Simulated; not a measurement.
# Single-point calculation of BN

The run: single-point calculation of BN (R3m, 2 atoms in the cell). Method and program: DFT LDA+D3(BJ), scalar-relativistic, plane waves, PAW, PAW set soft_1, no spin polarisation.

The structure derives from a Materials Project entry. Figures and captions count atoms from 1; the log counts them from 0 in places.

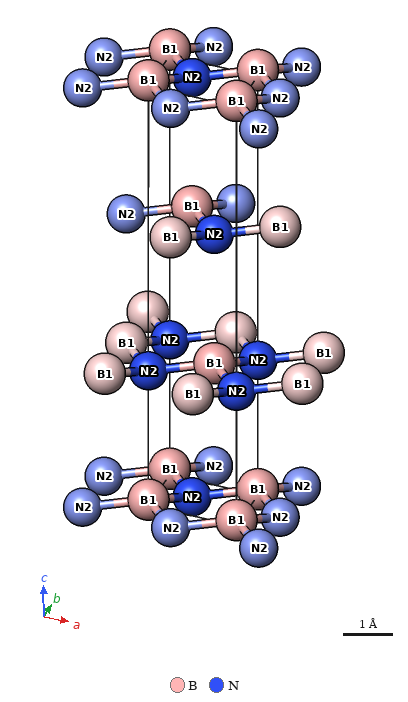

**Figure 1.** The input geometry (ball-and-stick view of the cell 3 times as large as that of the calculation, set on its symmetry axes, seen slightly off an axis; neighbours outside the cell are drawn fainter; atoms are numbered from 1 in the order of the input). Near neighbours in the crystal (not all of them lie inside the picture): B has 3 N at 1.39 Å; N has 3 B at 1.39 Å.

**Input file**
```yaml
crystal:
  lattice:
    - [1.1912758815, 0.6877834508, 2.9814331897]
    - [-1.1912758815, 0.6877834508, 2.9814331897]
    - [0.0, -1.3755669017, 2.9814331897]
  atoms:
    - { symbol: B, position: [0.0141240959, 0.0141240959, 0.0141240959] }
    - { symbol: "N", position: [0.3215242057, 0.3215242057, 0.3215242057] }
basis:
  ecutwfc: 520.0
kpoints:
  mp_grid: { grid: [12, 12, 12] }
hamiltonian:
  xc: lda
  pseudopotentials: { kind: paw, paw: { folder: soft_1 } }
  dispersion: d3bj
scf:
  occupations: { method: gaussian, width: 0.05 }
output:
  forces: true
  stress: true
  eigenvalues: true
  write_density: true
  write_potential: true
  elf: true
  volumetric_format: npy
```

Hardware: 1 thread of Intel Xeon (Granite Rapids), 96 GiB of memory available, shared host.

Command:
```bash
dft run input.yaml --threads 1 --pin off --max-ram 2048MiB --backend cpu --events-out ev --progress --plain --runs-dir out
```

**Output**
```
Warning: [file] the record states the generating functional pbe (its physics header spells it `PBE`), which answers neither for hamiltonian.xc's functional nor for the lda family's — results may be inconsistent (PPs are generated against a specific XC)
Warning: [file] the record states the generating functional pbe (its physics header spells it `PBE`), which answers neither for hamiltonian.xc's functional nor for the lda family's — results may be inconsistent (PPs are generated against a specific XC)
Warning: the engine holds no damping parameters fitted to this dispersion correction and functional, so the run takes those fitted to pbe (hamiltonian.dispersion, under Limitations)
Engine: dft, x86_64-unknown-linux-gnu
Pseudopotentials: kind: paw
Pseudopotential: B, paw, valence charge 3, recommended cutoff 420 eV (normal), [file]
Pseudopotential: N, paw, valence charge 5, recommended cutoff 420 eV (normal), [file]
Functional definition: SPW92
  exchange = slater_x
  correlation = pw_c
Crystal: 2 atoms, lattice volume = 14.657 Å³
Basis set: ecut = 520 eV, 407 PW (Γ)
Bands: 8, of which v1, the nominal top of the filled ones, is band 4 counted from 1 (3 counted from 0)
Symmetry: 6 space group operations
Space group: R3m (ITA 160), of the structure as read, at distance tolerance 2.4e-5 Å
k-points: 189 of 1728 (time reversal used)
Non-local potential: B, projectors of the file, l = 0: 2, l = 1: 2, l = 2: 1
Non-local potential: N, projectors of the file, l = 0: 2, l = 1: 2, l = 2: 1
PAW form: soft (Blöchl's): semilocal exchange-correlation on the pseudo side does not see the compensation charge
PAW frozen core: B, regenerated for the run's functional, and the local potential with it (the file was generated under x = pbe(κ = 0.804, μ = 0.2195149727645171), c = pbe(β = 0.06672455060314922))
PAW frozen core: N, regenerated for the run's functional, and the local potential with it (the file was generated under x = pbe(κ = 0.804, μ = 0.2195149727645171), c = pbe(β = 0.06672455060314922))
PAW one-centre angular grid: B, 110 points (default); XC on 64 Gauss nodes
PAW one-centre angular grid: N, 110 points (default); XC on 64 Gauss nodes
Initial density: superposition of atomic densities (chi_scale 0.1, normalization cell, long waves kept (reshape's long-wave potential 0.00 eV rms))
Initial wavefunctions: pseudopotential atomic-orbital guess
Functional: x = slater, c = lda
SCF iter   1: F=—  HF=-527.950985 eV  |F-HF|=—  |Δ(HF+E_count)|=         —  Δρ=1.79e-1  dr2=4.45e0  ethr=3.10e-3  ⟨swp⟩=4.3  Hψ=10254  notcnv=0
preconditioner: auto → none  [insulator: Δε(μ)=5.882 eV  Ē_g=21.231 eV  σ=0.050 eV  W_gap=1.00  n_scr=2 (ndim 8)  ℏωp=27.4 eV  f_vac=0.000  D(μ)=0.00/eV (n_scr^D=0)  ε∞_Penn≈2.7]
SCF iter   2: F=—  HF=-526.344703 eV  |F-HF|=—  |Δ(HF+E_count)|=    1.61e0  Δρ=7.90e-2  dr2=4.99e-1  ethr=3.10e-3  ⟨swp⟩=3.0  Hψ=5148  notcnv=0
SCF iter   3: F=—  HF=-526.191032 eV  |F-HF|=—  |Δ(HF+E_count)|=   1.54e-1  Δρ=2.54e-2  dr2=5.29e-2  ethr=3.10e-3  ⟨swp⟩=2.3  Hψ=3601  notcnv=0
SCF iter   4: F=—  HF=-526.178078 eV  |F-HF|=—  |Δ(HF+E_count)|=   1.30e-2  Δρ=1.09e-2  dr2=1.01e-2  ethr=6.61e-4  ⟨swp⟩=1.7  Hψ=2505  notcnv=0
SCF iter   5: F=—  HF=-526.175101 eV  |F-HF|=—  |Δ(HF+E_count)|=   2.98e-3  Δρ=2.26e-3  dr2=4.06e-4  ethr=1.26e-4  ⟨swp⟩=3.0  Hψ=2975  notcnv=0
SCF iter   6: F=—  HF=-526.174998 eV  |F-HF|=—  |Δ(HF+E_count)|=   1.02e-4  Δρ=2.45e-4  dr2=4.78e-6  ethr=5.08e-6  ⟨swp⟩=1.9  Hψ=2297  notcnv=0
SCF iter   7: F=—  HF=-526.174997 eV  |F-HF|=—  |Δ(HF+E_count)|=   1.67e-6  Δρ=1.34e-5  dr2=1.53e-8  ethr=1.25e-9  ⟨swp⟩=7.1  Hψ=11207  notcnv=0
SCF iter   8: F=-526.174997 eV  HF=-526.174997 eV  |F-HF|=1.14e-13  |Δ(HF+E_count)|=   1.89e-9  Δρ=4.13e-7  dr2=1.16e-11  ethr=1.91e-10  ⟨swp⟩=4.6  Hψ=7014  notcnv=0
SCF 1 converged in 8 iterations: F = -526.174997 eV  dr2 = 1.16e-11
  greatest PAW one-centre occupation: 0.812 electrons in one spin orbital (limit 2), on the N atom at site 1 (counted from 0), in its partial waves of l = 0
```

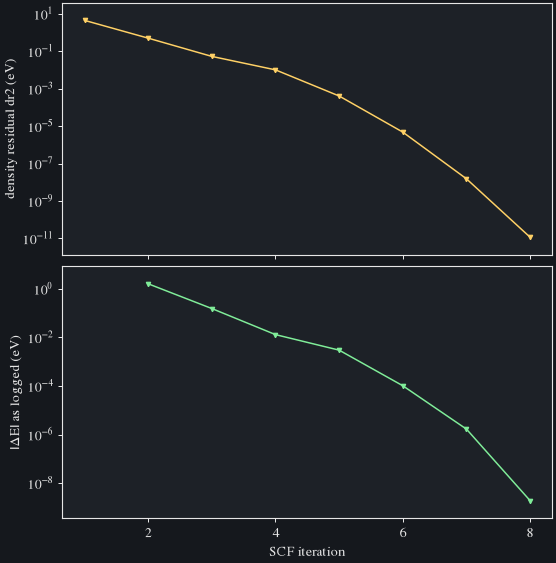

**Figure 2.** Convergence of the self-consistent field: density residual dr2 and size of the energy change against the SCF iteration. The residual falls at every step.

```
SCF converged after 8 iterations
Free energy (F): -526.174997 eV
Harris-Foulkes:  -526.174997 eV  (|F-HF|=1.14e-13)
Internal energy: -526.174997 eV  (E = F + TS)
E sigma→0 (E₀):  -526.174997 eV
Fermi energy:    8.833025 eV
--- Per-component energies (eV) ---
  E_band       = -4.354393
  E_kinetic    = 187.446091
  E_local      = -281.870419  (includes V_loc(G=0)·N_el)
  E_nonlocal   = 46.224360
  E_hartree    = 92.437168
  E_xc         = -92.604512
  E_vxc        = -114.888158  (∫ρ·V_xc dr)
  E_paw        = -192.733069  (= ΣΔE_a)
  E_vpaw       = -26.140510  (= ΣTr[D̂ρ^β])
  E_aug_tail   = -0.000052  (compensation charges beyond the density's cutoff)
  E_ewald      = -284.850849
  E_disp       = -0.349591  (pairwise vdW)
  E_core_change = 0.125878  (= ΣΔE_core)
  E_smearing   = -0.000000  (= −TS)
  E_closure    = -0.000000  (closes the sum)
  Σ components = -526.174997   (vs F -526.174997, Δ=0.00e0)
--- Forces (eV/Å), atoms counted from 1 ---
  atom   1  B      0.00000000     0.00000000    -2.41499554
  atom   2  N      0.00000000    -0.00000000     2.41499409
  max |Σ_I F_I| component: 1.45e-6 eV/Å
--- Stress (GPa, compression-positive) ---
       57.823212       0.000000       0.000000
        0.000000      57.823212       0.000000
        0.000000       0.000000     -12.431062
  P = ⅓ Tr σ = 34.4051 GPa (344.051 kbar)
--- Band table (eV; the first three rows and the last of 189) ---
  k-point 0: bands = ["-11.8924", "2.7337", "6.0619", "6.0619", "11.3017", "19.4691", "19.4691", "22.0152"]
  k-point 1: bands = ["-11.7323", "2.8566", "5.4550", "5.7623", "11.5560", "19.3479", "20.1000", "21.7904"]
  k-point 2: bands = ["-11.2591", "3.0921", "4.0609", "5.0387", "12.1872", "18.9926", "20.9735", "21.7648"]
  k-point 188: bands = ["-11.2271", "-0.9733", "5.9928", "5.9928", "17.8558", "19.4600", "19.4600", "22.7146"]
```

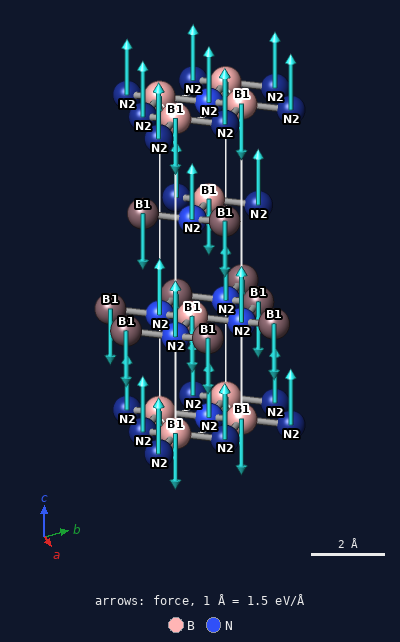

**Figure 3.** Forces on the atoms as teal arrows (ball-and-stick view of the cell 3 times as large as that of the calculation, set on its symmetry axes, seen slightly off an axis; neighbours outside the cell are drawn fainter; atoms are numbered from 1 in the order of the input). The largest act on B1 (2.41 eV/Å); N2 (2.41 eV/Å). The geometry is not a stationary point of this energy.

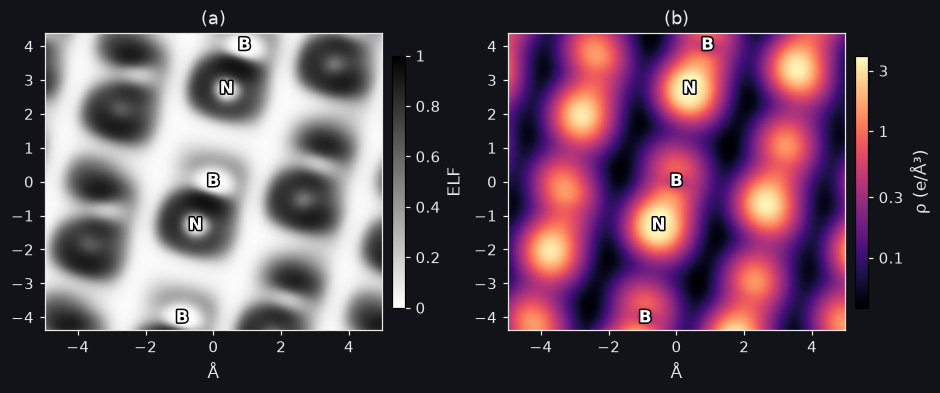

**Figure 4.** (a) electron localisation function; (b) valence pseudo-density on the (111) plane of the conventional cell. The plane passes through B and N nuclei. B–N (1.40 Å): the density is about 2 e/Å³ at the midpoint; the ELF peaks at about 0.95 between the atoms, which marks a shared but strongly polarised pair. Away from the nuclei the density in this plane falls to 0.04 e/Å³ at its lowest. In a PAW calculation such maps are meaningful between the atoms, not at the nuclei.

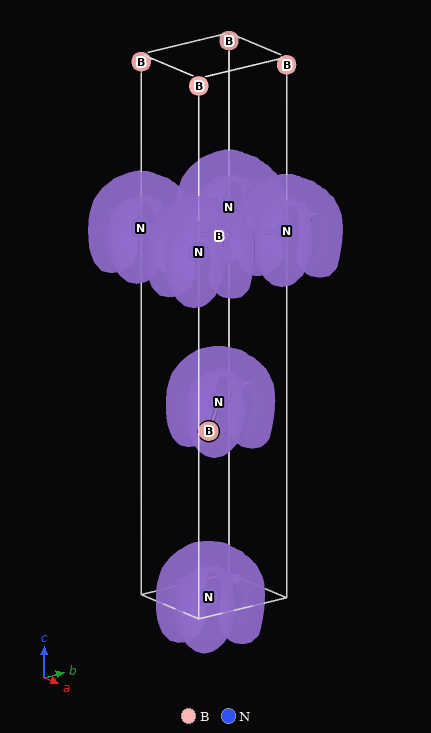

**Figure 5.** Isosurface of the electron localisation function at 0.75 (purple), seen slightly off an axis. Core shells and regions of very low density are left out. Sticks mark near contacts. The outline is the cell set on symmetry axes. Along the contacts the grid gives the following. B–N (1.39 Å): the ELF peaks at about 0.95 between the atoms, which marks a polar covalent bond.

**Key numbers**

```tsv
quantity	value
outcome	converged
space group (tolerance 0.01 Å)	R3m (160)
electrons treated	8
free energy	−526.1750 eV
Fermi energy	8.833 eV
gap on the k-point mesh	4.24 eV
pressure	34.41 GPa
largest force (length of the vector)	2.415 eV/Å
wall time	3.1 s
peak memory	0.37 GiB
```

**Notes**

Notes on the run: the PAW datasets were made with another functional; the dispersion correction has no parameters fitted for this combination and takes those fitted for PBE.
